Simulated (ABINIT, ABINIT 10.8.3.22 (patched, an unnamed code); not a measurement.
# LiH (Fm-3m): changed settings of a GW run in ABINIT

What do changed inputs do to GW on LiH (Fm-3m)?

Program: ABINIT 10.8.3.22 (patched build). Level of theory: PBE and many-body steps on it, plane waves. Results are calculated unless marked as measured.

The database entry behind the starting cell differs from later determinations by our own check (the deuteride, about 0.2 % short), so it need not match the best structure at ambient conditions.

### 1. The starting structure

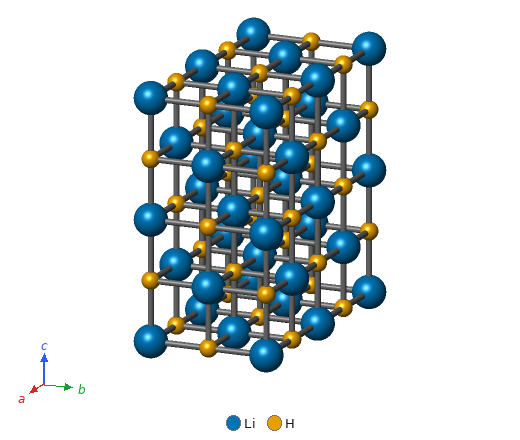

The cell as given, slightly off an axis (lithium blue, hydrogen orange). 2×1×2 cells are drawn. This picture shows the conventional cell, with its axes. Some periodic images of atoms are drawn too.

The cell and positions come from the Crystallography Open Database and are kept as given unless a step says otherwise.

### 2. Screening, 6×6×6 mesh, 46 bands, screening to 141.5 eV

This step: ABINIT 10.8.3.22 (patched build); RPA screening on PBE, plane waves, norm-conserving pseudopotentials.

The RPA dielectric matrix is built and inverted for each q.

Contents of run.abi:

```
acell 3*1.0 Angstrom
rprim 
  -0.000000000000 2.036750000000 2.036750000000
  2.036750000000 -0.000000000000 2.036750000000
  2.036750000000 2.036750000000 -0.000000000000
ntypat 2
znucl 3 1
natom 2
typat 1 2
xred 
  0.000000000000 0.000000000000 0.000000000000
  0.500000000000 0.500000000000 0.500000000000
pp_dirpath "pseudos"
pseudos "Li.upf, H.upf"
ecut 33
ngkpt 6 6 6
nshiftk 1
shiftk 0 0 0
kptopt 1
chksymbreak 0
istwfk *1
occopt 1
irdwfk 1
optdriver 3
nband 46
ecuteps 5.2
inclvkb 2
awtr 1
symchi 1
indata_prefix "in"
outdata_prefix "out"
tmpdata_prefix "tmp"
```

Started as:

```bash
$ abinit run.abi > log
```

Log:

```text
.Version 10.8.3.22 of ABINIT. v10.8.2 released Aug 2026.

 Symmetries : space group Fm -3 m (#225); Bravais cF (face-center cubic)
[... echo of the input left out ...]
== DATASET  1 ==================================================================
-   mpi_nproc: 1, omp_nthreads: -1 (-1 if OMP is not activated)

--- !DatasetInfo
iteration_state: {dtset: 1, }
dimensions: {natom: 2, nkpt: 16, mband: 46, nsppol: 1, nspinor: 1, nspden: 1, mpw: 1056, }
cutoff_energies: {ecut:  33.0, pawecutdg:  -1.0, }
electrons: {nelect:   4.00000000E+00, charge:   0.00000000E+00, occopt:   1.00000000E+00, tsmear:   1.00000000E-02, }

 SCREENING: Calculation of the susceptibility and dielectric matrices

 Based on a program developped by R.W. Godby, V. Olevano, G. Onida, and L. Reining.
 Incorporated in ABINIT by V. Olevano, G.-M. Rignanese, and M. Torrent.
.Using double precision arithmetic ; gwpc =  8

[... cell and pseudopotentials left out ...]
--------------------------------------------------------------------------------

 ==== K-mesh for the wavefunctions ====
 Number of points in the irreducible wedge :    16
[... list of points left out ...]
 Together with 48 symmetry operations and time-reversal symmetry
 yields   216 points in the full Brillouin Zone.

 ==== Q-mesh for the screening function ====
 Number of points in the irreducible wedge :    16
[... list of points left out ...]
 Together with 48 symmetry operations and time-reversal symmetry
 yields   216 points in the full Brillouin Zone.

 setmesh: FFT mesh size selected  =    20x   20x   20
          total number of points  =         8000

 vcoul_init : cutoff-mode = AUXILIARY_FUNCTION
 q-points for optical limit:   1
     1)      0.000010    0.000020    0.000030

- screening: taking advantage of time-reversal symmetry
- Maximum band index for partially occupied states nbvw = 2
- Remaining bands to be divided among processors   nbcw = 44
- Number of bands treated by each node ~44

 Number of electrons calculated from density =    4.0000; Expected =    4.0000
 average of density, n =  0.035077
 r_s =    1.8951
 omega_plasma =   18.0662 [eV]

 calculating chi0 at frequencies [eV] :
  1    0.000000E+00    0.000000E+00
  2    0.000000E+00    1.806615E+01

--------------------------------------------------------------------------------
  q-point number  1        q = ( 0.000000, 0.000000, 0.000000) [r.l.u.]
--------------------------------------------------------------------------------
[... chi0 elements left out ...]
 For q-point:  0.000010 0.000020 0.000030
  dielectric constant =   4.1837
  dielectric constant without local fields =   4.5871

  Average fulfillment of the sum rule on Im[epsilon] for q-point    1 :     80.79  [%]
[... wings left out ...]
  q-point number  2        q = ( 0.166667, 0.000000, 0.000000) [r.l.u.]
--------------------------------------------------------------------------------
[... chi0 elements left out ...]
  Average fulfillment of the sum rule on Im[epsilon] for q-point    2 :     92.13  [%]

 [... 14 further q-points ...]
```

It took 10 s on 1 MPI rank of Intel Xeon Platinum 8375C at 2.90GHz (Ice Lake), shared host; peak memory 0.16 GiB.

Numbers from this step:

| Property | Result |
| --- | --- |
| ε∞ with local fields, on this mesh, along the program's q direction | 4.184 |
| the same without local fields | 4.587 |
| plasma frequency | 18.07 eV |
| plane waves in the screening matrix | 59 |

Local fields lower ε∞ by 9 %.

### 3. Base

The self-energy is evaluated for the states that the input lists, and the levels follow from it, in one-shot runs by the linearised quasiparticle equation.

This step: G0W0 on PBE, plane waves, norm-conserving pseudopotentials.

Edit run.abi of step 2 so:

```diff
@@ -23,8 +23,17 @@
 irdwfk 1
-optdriver 3
+optdriver 4
 nband 46
+gwcalctyp 0
+ecutsigx 33
+symsigma 1
+nkptgw 2
+kptgw 
+  0.5000000000 0.5000000000 0.0000000000
+  0.0000000000 0.0000000000 0.0000000000
+bdgw 
+  1 5
+  1 6
 ecuteps 5.2
-inclvkb 2
-awtr 1
-symchi 1
+irdscr 1
+ppmodel 1
 indata_prefix "in"
```

Started as:

```bash
$ abinit run.abi > log
```

Log:

```text
.Version 10.8.3.22 of ABINIT. v10.8.2 released Aug 2026.

 Symmetries : space group Fm -3 m (#225); Bravais cF (face-center cubic)
[... echo of the input left out ...]
== DATASET  1 ==================================================================
-   mpi_nproc: 1, omp_nthreads: -1 (-1 if OMP is not activated)

--- !DatasetInfo
iteration_state: {dtset: 1, }
dimensions: {natom: 2, nkpt: 16, mband: 46, nsppol: 1, nspinor: 1, nspden: 1, mpw: 1056, }
cutoff_energies: {ecut:  33.0, pawecutdg:  -1.0, }
electrons: {nelect:   4.00000000E+00, charge:   0.00000000E+00, occopt:   1.00000000E+00, tsmear:   1.00000000E-02, }

 SIGMA: Calculation of the GW corrections

 Based on a program developped by R.W. Godby, V. Olevano, G. Onida, and L. Reining.
 Incorporated in ABINIT by V. Olevano, G.-M. Rignanese, and M. Torrent.
.Using double precision arithmetic ; gwpc =  8

[... cell and pseudopotentials left out ...]
--------------------------------------------------------------------------------

 ==== K-mesh for the wavefunctions ====
 Number of points in the irreducible wedge :    16
[... list of points left out ...]
 Together with 48 symmetry operations and time-reversal symmetry
 yields   216 points in the full Brillouin Zone.

 ==== Q-mesh for screening function ====
 Number of points in the irreducible wedge :    16
[... list of points left out ...]
 Together with 48 symmetry operations and time-reversal symmetry
 yields   216 points in the full Brillouin Zone.

 vcoul_init : cutoff-mode = AUXILIARY_FUNCTION
 q-points for optical limit:   1
     1)      0.000010    0.000020    0.000030
 setmesh: FFT mesh size selected  =    30x   30x   30
          total number of points  =        27000

 Number of electrons calculated from density =    4.0000; Expected =    4.0000
 average of density, n =  0.035077
 r_s =    1.8951
 omega_plasma =   18.0662 [eV]

 === KS Band Gaps ===
  >>>> For spin  1
   Minimum direct gap =   3.0221 [eV], located at k-point      :   0.5000  0.5000  0.0000
   Fundamental gap    =   3.0221 [eV], Top of valence bands at :   0.5000  0.5000  0.0000
                                       Bottom of conduction at :   0.5000  0.5000  0.0000
 SIGMA fundamental parameters:
 PLASMON POLE MODEL  1
 number of plane-waves for SigmaX                 1037
 number of plane-waves for SigmaC and W             59
 number of plane-waves for wavefunctions          1037
 number of bands                                    46
 number of independent spin polarizations            1
 number of spinorial components                      1
 number of k-points in IBZ                          16
 number of q-points in IBZ                          16
 number of symmetry operations                      48
 number of k-points in BZ                          216
 number of q-points in BZ                          216
 number of frequencies for dSigma/dE                 9
 frequency step for dSigma/dE [eV]                0.25
 number of omega for Sigma on real axis              0
 max omega for Sigma on real axis  [eV]           0.00
 zcut for avoiding poles [eV]                     0.10

 EPSILON^-1 parameters (SCR file):
 dimension of the eps^-1 matrix on file             59
 dimension of the eps^-1 matrix used                59
 number of plane-waves for wavefunctions          1037
 number of bands                                    46
 number of q-points in IBZ                          16
 number of frequencies                               2
 number of real frequencies                          1
 number of imag frequencies                          1

 matrix elements of self-energy operator (all in [eV])

 Perturbative Calculation

--- !SelfEnergy_ee
iteration_state: {dtset: 1, }
kpoint     : [   0.500,    0.500,    0.000, ]
spin       : 1
KS_gap     :    3.022
QP_gap     :    4.848
Delta_QP_KS:    1.826
data: !SigmaeeData |
     Band     E0 <VxcDFT>   SigX SigC(E0)      Z dSigC/dE  Sig(E)    E-E0       E
        1 -44.599 -25.708 -39.768   5.171   0.786  -0.272 -32.698  -6.990 -51.588
        2  -0.348 -11.307 -14.604   1.635   0.771  -0.296 -12.589  -1.282  -1.630
        3   2.674  -7.646  -3.654  -3.320   0.810  -0.235  -7.102   0.545   3.219
        4  10.239  -8.235  -2.665  -4.483   0.778  -0.285  -7.389   0.846  11.085
        5  10.239  -8.235  -2.665  -4.483   0.778  -0.285  -7.389   0.846  11.085

--- !SelfEnergy_ee
iteration_state: {dtset: 1, }
kpoint     : [   0.000,    0.000,    0.000, ]
spin       : 1
KS_gap     :   20.729
QP_gap     :   22.942
Delta_QP_KS:    2.213
data: !SigmaeeData |
     Band     E0 <VxcDFT>   SigX SigC(E0)      Z dSigC/dE  Sig(E)    E-E0       E
        1 -44.649 -25.626 -39.706   5.175   0.778  -0.285 -32.558  -6.933 -51.582
        2  -5.602  -9.916 -15.613   3.467   0.713  -0.403 -11.505  -1.589  -7.191
        3  15.128 -11.719  -4.658  -6.119   0.663  -0.509 -11.095   0.624  15.752
        4  17.057  -8.963  -2.437  -5.381   0.699  -0.431  -8.163   0.800  17.857
        5  17.057  -8.963  -2.437  -5.381   0.699  -0.431  -8.163   0.800  17.857
        6  17.057  -8.963  -2.437  -5.381   0.699  -0.431  -8.163   0.800  17.857

== END DATASET(S) ==============================================================
================================================================================

 -outvars: echo values of variables after computation  --------
           etotal      0.0000000000E+00
            nband          46
             nkpt          16
          spgroup         225
 [... the other variables as echoed above ...]

 Calculation completed.
```

Run time: 3.7 s. Hardware: 1 MPI rank; peak memory 0.17 GiB.

This step gave:

* G0W0 gap on the points computed: 4.849 eV
* starting gap on the mesh: 3.022 eV
* k of the valence top: 0.5, 0.5, 0
* k of the conduction bottom: 0.5, 0.5, 0
* Z at the valence top: 0.771
* Z at the conduction bottom: 0.81
* least direct G0W0 gap on the computed points: 4.849 eV

The gap on the mesh goes from 3.02 eV to 4.85 eV, a correction of +1.83 eV.

### 4. Scissors in G

Edit run.abi of step 3 so:

```diff
@@ -38,2 +38,3 @@
 ppmodel 1
+mbpt_sciss 0.5 eV
 indata_prefix "in"
```

Started as:

```bash
$ abinit run.abi > log
```

Log:

```text
.Version 10.8.3.22 of ABINIT. v10.8.2 released Aug 2026.

 Symmetries : space group Fm -3 m (#225); Bravais cF (face-center cubic)
[... echo of the input left out ...]
== DATASET  1 ==================================================================
-   mpi_nproc: 1, omp_nthreads: -1 (-1 if OMP is not activated)

--- !DatasetInfo
iteration_state: {dtset: 1, }
dimensions: {natom: 2, nkpt: 16, mband: 46, nsppol: 1, nspinor: 1, nspden: 1, mpw: 1056, }
cutoff_energies: {ecut:  33.0, pawecutdg:  -1.0, }
electrons: {nelect:   4.00000000E+00, charge:   0.00000000E+00, occopt:   1.00000000E+00, tsmear:   1.00000000E-02, }

 SIGMA: Calculation of the GW corrections

 Based on a program developped by R.W. Godby, V. Olevano, G. Onida, and L. Reining.
 Incorporated in ABINIT by V. Olevano, G.-M. Rignanese, and M. Torrent.
.Using double precision arithmetic ; gwpc =  8

[... cell and pseudopotentials left out ...]
--------------------------------------------------------------------------------

 ==== K-mesh for the wavefunctions ====
 Number of points in the irreducible wedge :    16
[... list of points left out ...]
 Together with 48 symmetry operations and time-reversal symmetry
 yields   216 points in the full Brillouin Zone.

 ==== Q-mesh for screening function ====
 Number of points in the irreducible wedge :    16
[... list of points left out ...]
 Together with 48 symmetry operations and time-reversal symmetry
 yields   216 points in the full Brillouin Zone.

 vcoul_init : cutoff-mode = AUXILIARY_FUNCTION
 q-points for optical limit:   1
     1)      0.000010    0.000020    0.000030
 setmesh: FFT mesh size selected  =    30x   30x   30
          total number of points  =        27000

 Number of electrons calculated from density =    4.0000; Expected =    4.0000
[...]
max omega for Sigma on real axis  [eV]           0.00
 zcut for avoiding poles [eV]                     0.10
 scissor energy [eV]                              0.50

 EPSILON^-1 parameters (SCR file):
 dimension of the eps^-1 matrix on file             59
 dimension of the eps^-1 matrix used                59
 number of plane-waves for wavefunctions          1037
 number of bands                                    46
 number of q-points in IBZ                          16
 number of frequencies                               2
 number of real frequencies                          1
 number of imag frequencies                          1

 matrix elements of self-energy operator (all in [eV])

 Perturbative Calculation

--- !SelfEnergy_ee
iteration_state: {dtset: 1, }
kpoint     : [   0.500,    0.500,    0.000, ]
spin       : 1
KS_gap     :    3.022
QP_gap     :    4.910
Delta_QP_KS:    1.888
data: !SigmaeeData |
     Band     E0 <VxcDFT>   SigX SigC(E0)      Z dSigC/dE  Sig(E)    E-E0       E
        1 -44.599 -25.708 -39.768   5.172   0.786  -0.272 -32.697  -6.989 -51.588
        2  -0.348 -11.307 -14.604   1.666   0.773  -0.294 -12.567  -1.260  -1.608
        3   2.674  -7.646  -3.654  -3.335   0.811  -0.234  -7.018   0.628   3.302
[...]
--- !SelfEnergy_ee
iteration_state: {dtset: 1, }
kpoint     : [   0.000,    0.000,    0.000, ]
spin       : 1
KS_gap     :   20.729
QP_gap     :   23.095
Delta_QP_KS:    2.365
data: !SigmaeeData |
     Band     E0 <VxcDFT>   SigX SigC(E0)      Z dSigC/dE  Sig(E)    E-E0       E
[...]
5  17.057  -8.963  -2.437  -5.383   0.699  -0.431  -8.014   0.949  18.006
        6  17.057  -8.963  -2.437  -5.383   0.699  -0.431  -8.014   0.949  18.006

== END DATASET(S) ==============================================================
================================================================================

 -outvars: echo values of variables after computation  --------
           etotal      0.0000000000E+00
            nband          46
             nkpt          16
          spgroup         225
 [... the other variables as echoed above ...]

 Calculation completed.
```

The job ended after 3.7 s (1 MPI rank; peak memory 0.17 GiB).

This step gave:

* G0W0 gap on the points computed: 4.91 eV
* starting gap on the mesh: 3.022 eV
* k of the valence top: 0.5, 0.5, 0
* k of the conduction bottom: 0.5, 0.5, 0
* Z at the valence top: 0.773
* Z at the conduction bottom: 0.811
* least direct G0W0 gap on the computed points: 4.91 eV

### 5. More bands than the file holds

Edit run.abi of step 4 so:

```diff
@@ -24,3 +24,3 @@
 optdriver 4
-nband 46
+nband 330
 gwcalctyp 0
@@ -38,3 +38,2 @@
 ppmodel 1
-mbpt_sciss 0.5 eV
 indata_prefix "in"
```

Started as:

```bash
$ abinit run.abi > log
```

Log:

```text
.Version 10.8.3.22 of ABINIT. v10.8.2 released Aug 2026.

 Symmetries : space group Fm -3 m (#225); Bravais cF (face-center cubic)
================================================================================
 Values of the parameters that define the memory need of the present run
     intxc =       0    ionmov =       0      iscf =       7    lmnmax =       4
     lnmax =       4     mgfft =      30  mpssoang =       2    mqgrid =    3001
     natom =       2  nloc_mem =       1    nspden =       1   nspinor =       1
    nsppol =       1      nsym =      48    n1xccc =       0    ntypat =       2
    occopt =       1   xclevel =       2
-    mband =         330        mffmem =           1         mkmem =          16
       mpw =        1056          nfft =       27000          nkpt =          16
================================================================================
  Rough estimation (10% accuracy) of disk space for files :
================================================================================

--------------------------------------------------------------------------------
------------- Echo of variables that govern the present computation ------------
--------------------------------------------------------------------------------
 -outvars: echo values of preprocessed input variables --------
            acell      1.8897261259E+00  1.8897261259E+00  1.8897261259E+00 Bohr

             bdgw           1       5       1       6
      chksymbreak           0
             ecut      3.30000000E+01 Hartree
          ecuteps      5.20000000E+00 Hartree
         ecutsigx      3.30000000E+01 Hartree
          ecutwfn      3.30000000E+01 Hartree
-          fftalg         112
           irdscr           1
           irdwfk           1

[...]
cutoff_energies: {ecut:  33.0, pawecutdg:  -1.0, }
electrons: {nelect:   4.00000000E+00, charge:   0.00000000E+00, occopt:   1.00000000E+00, tsmear:   1.00000000E-02, }

 SIGMA: Calculation of the GW corrections

 Based on a program developped by R.W. Godby, V. Olevano, G. Onida, and L. Reining.
 Incorporated in ABINIT by V. Olevano, G.-M. Rignanese, and M. Torrent.
.Using double precision arithmetic ; gwpc =  8

 Real(R)+Recip(G) space primitive vectors, cartesian coordinates (Bohr,Bohr^-1):
 R(1)=  0.0000000  3.8488997  3.8488997  G(1)= -0.1299073  0.1299073  0.1299073
 R(2)=  3.8488997  0.0000000  3.8488997  G(2)=  0.1299073 -0.1299073  0.1299073
 R(3)=  3.8488997  3.8488997  0.0000000  G(3)=  0.1299073  0.1299073 -0.1299073
 Unit cell volume ucvol=  1.1403542E+02 bohr^3
 Angles (23,13,12)=  6.00000000E+01  6.00000000E+01  6.00000000E+01 degrees

--- Pseudopotential description ------------------------------------------------
- Li Generated using ONCVPSP code by D. R. Hamann
-  3.00000   3.00000  171031                  znucl, zion, pspdat
12 -101130 1 -1 1944                          pspcod,pspxc,lmax,lloc,mmax
     nproj     2     2
  pspatm : epsatm=    2.74360059
         --- l  ekb(1:nproj) -->
[...]
1   -2.250661   -0.474685
 pspatm: atomic psp has been read  and splines computed

- H Generated using ONCVPSP code by D. R. Hamann
-  1.00000   1.00000  171031                  znucl, zion, pspdat
12 -101130 1 -1 1166                          pspcod,pspxc,lmax,lloc,mmax
     nproj     2     1
  pspatm : epsatm=    0.36186929
         --- l  ekb(1:nproj) -->
             0   -1.701123   -0.534484
             1   -0.503321
 pspatm: atomic psp has been read  and splines computed

   1.24218795E+01                                ecore*ucvol(ha*bohr**3)
--------------------------------------------------------------------------------

--- !ERROR
message: |
    Number of bands stored WFK file is less than required.
    WFK mband: 120, self-energy nband: 330

--- from the log ---
Number of bands stored WFK file is less than required.
    WFK mband: 120, self-energy nband: 330
```

Run time: 0.77 s. Hardware: 1 MPI rank; peak memory 0.05 GiB.

The run stopped with an error after 0.77 s.

The program's words: Number of bands stored WFK file is less than required. WFK mband: 120, self-energy nband: 330

The fault put into this input: more bands than the file holds.

### 6. The runs together

Times are wall times on 1 MPI rank of Intel Xeon Platinum 8375C at 2.90GHz (Ice Lake), shared host, good to a factor of about two. A run's time includes the screening step that it read.

| run | mesh | bands | screening cutoff (eV) | DFT gap (eV) | gap on the mesh (eV) | direct (eV) | ε∞ used | time |
| --- | --- | --- | --- | --- | --- | --- | --- | --- |
| base | 6×6×6 | 46 | 141.5 | 3.022 | 4.849 | 4.849 | 4.18 | 14 s |
| scissors in G | 6×6×6 | 46 | 141.5 | 3.022 | 4.910 | 4.910 | 4.18 | 14 s |

### 7. Results

```
base          : 4.849 eV
scissors in G : 4.910 eV
known limits  : not at the basis limit
```

Scissors in G: +0.061 eV against base (keys changed: mbpt_sciss). Bands and cutoff are finite, so the gap is not at the basis limit. The miss can reach some tenths of an eV and take either sign; the mesh is an error of its own. In the G0W0 runs levels were corrected at 2 k points alone, so a gap called «on the mesh» is the least over those, and an edge elsewhere would be missed.

[Paths, hosts, dates, memory and timing lines, banners, echoed tables and standing remarks are left out of the program output.]

[Logs are printed without paths, hosts, clocks, repeated set-up lines and the standing remarks that a program may print on its own settings, such as how far it seeks lower states.]

[Runs of the session that timed out or met a known fault of the program may be left out.]

[Hosts, paths, dates, database ids (printed as entryN), source tags and the programs' standing remarks are cut or masked in the printed files.]

[G0W0 gaps are taken among the corrected bands and points alone; a level outside them can change the order at an edge.]

[Where the unnamed code stands beside ABINIT at settings called matched, ABINIT's density can come from a denser mesh and the files from another edition; pairs whose starting gaps differed by over 0.03 eV were left out, so agreement reads better than it is.]
